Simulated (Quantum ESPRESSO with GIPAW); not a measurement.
# Reading a static ¹⁹F powder pattern: CH₆FN

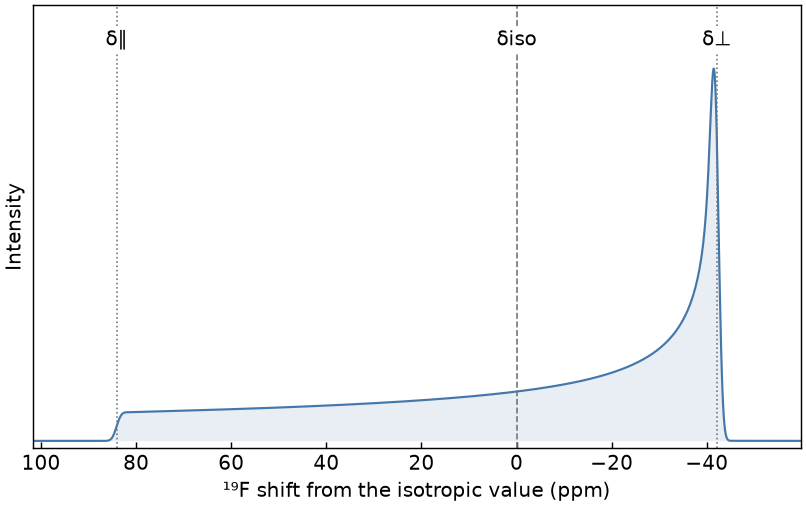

CH₆FN (space group R3m, No. 160). GIPAW with PBEsol, as programmed for Quantum ESPRESSO, gave the shielding tensors, after the atoms had been relaxed in the given cell. The plot shows what the F site would give in a powder that doesn't spin, from the shielding tensor alone; couplings to other nuclei are left out, and 1.8 ppm of broadening is added. No reference line is used, so all values count from the isotropic shift.

Each F atom has three H at 1.62 Å. Two of the three principal shifts coincide, so the pattern has one high edge at δ⊥ = −42.1 ppm, where the field lies across the unique axis, and runs out at δ∥ = 84.1 ppm, where it lies along it. Far more crystallites have the axis across the field than along it, which is why the edge at δ⊥ is the high one. The span is 126.2 ppm. Fast spinning at the magic angle would gather all this into one line at zero, the mean of the three. The structure is taken as given: this run doesn't tell whether it is the form that the compound takes at room conditions.

Unless a measurement is named, the values are calculated.

Measured cost of this study's runs, whether or not they are used above (PBEsol, H6CNF, 9 atoms, k-mesh 4×4×4, cutoff 55 Ry), all on 4 MPI ranks of Arm Neoverse V1, shared host:

| program | run | wall time |
| --- | --- | --- |
| Quantum ESPRESSO's pw.x | SCF | 9.8 s |
| Quantum ESPRESSO's gipaw.x | NMR shieldings | 65 s |

Each time is that of one step. Some steps read the files of earlier runs, which need not all be listed here.

[This study's Quantum ESPRESSO runs used a patched development version (8.0dev).]
